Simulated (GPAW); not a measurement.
Consider Cu.

Input file:

```
from ase.calculators.mixing import SumCalculator
from ase.dft.bandgap import bandgap
from ase.io import read, write
from ase.units import Bohr, GPa
from dftd4.ase import DFTD4
from gpaw import GPAW, PW
from gpaw.elf import elf_from_dft_calculation

atoms = read('POSCAR')

calc = GPAW(mode=PW(600),
            xc='RPBE',
            kpts={'size': (11, 11, 11), 'gamma': True},
            occupations={'name': 'methfessel-paxton', 'width': 0.1, 'order': 1},
            nbands=23,
            convergence={'density': 1e-05, 'energy': 1e-05},
            maxiter=150,
            txt='gpaw.txt')
atoms.calc = SumCalculator([calc, DFTD4(method='rpbe')])
energy = atoms.get_potential_energy()
forces = atoms.get_forces()
stress = atoms.get_stress()
calc.write('gs.gpw')
write('result.traj', atoms)
print(f'Energy: {energy:.6f} eV')
print('Forces (eV/A):')
print(forces.round(4))
print('Stress (GPa):', (stress / GPa).round(3))
print('Fermi level:', round(calc.get_fermi_level(), 4), 'eV')
print(f'Gap: {bandgap(calc)[0]:.4f} eV, direct: {bandgap(calc, direct=True)[0]:.4f} eV')

# fields on the real-space grid
write('density.cube', atoms, data=calc.get_pseudo_density() * Bohr**3)
write('potential.cube', atoms, data=calc.get_electrostatic_potential())
write('elf.cube', atoms, data=elf_from_dft_calculation(calc).data)
```

Run with:

```sh
OMP_NUM_THREADS=1 python run.py
```

Below, planes, directions and counts refer to the conventional cell (a = 2.44 Å, b = 7.95 Å, c = 2.48 Å, α = 90.00°, β = 90.00°, γ = 90.00°).

Space group Cmcm; a structure from a database of computed crystals, not necessarily the ambient phase.

Theory: Kohn-Sham DFT of a periodic cell, RPBE with D4, GPAW PAW data sets (gpaw-data 1.2.1) in GPAW 26.7.0.

Question: What will maps of the valence pseudo-density and electron localisation function show?

Answer: Cu–Cu (2.44 Å): ρ at the midpoint is about 0.31 e/Å³; the ELF is about 0.20 at the midpoint: no shared electron pair shows on this line.

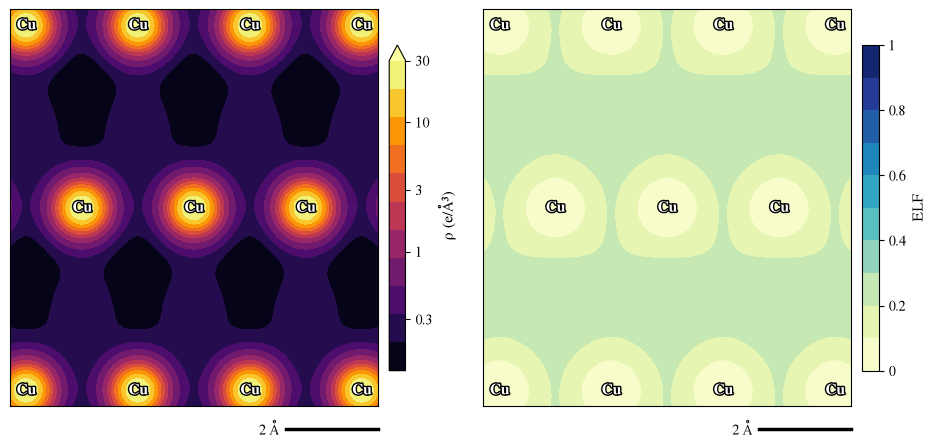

Computed valence pseudo-density and electron localisation function on the (001) plane of the conventional cell, in this order. 

In a PAW calculation such maps are meaningful between the atoms, not at the nuclei.

The GPAW run behind this (2 atoms in its input) needed 1.9 min of wall time on one thread of Arm Neoverse V2. The host was shared, so the time is rough.
